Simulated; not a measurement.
# Which axis? Three views of ZrFe₄Si₂

ZrFe₄Si₂ in the tetragonal space group P4₂/mnm; a = 6.801 Å and c = 3.606 Å. This is the relaxed structure, by LDA.

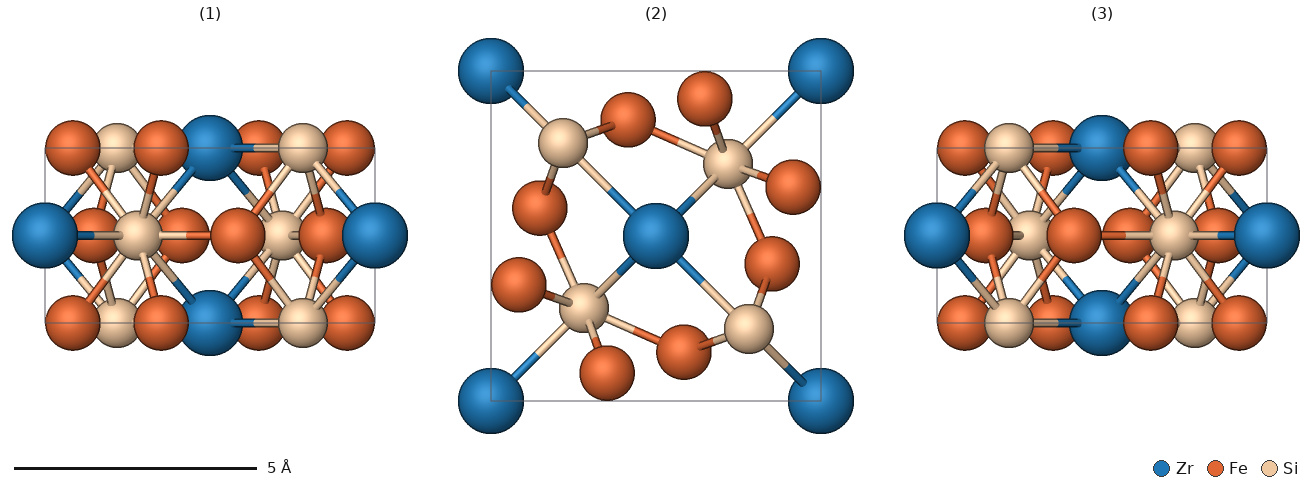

**Which panel looks down c?** Panel (2). Down c the outline of a tetragonal cell is a square, 6.80 Å on a side. The other two show rectangles of 6.80 by 3.61 Å.

Atoms that lie behind one another merge in such a view: the 24 balls drawn show at 22 places down a, 22 places down b and 17 places down c.

Cost of the run (cell relaxation, LDA, spin-polarised, ZrFe4Si2, 14 atoms, k-mesh 4×4×8, cutoff 420 eV): 3.4 min of wall time on 8 threads of Arm Neoverse V2, shared host.
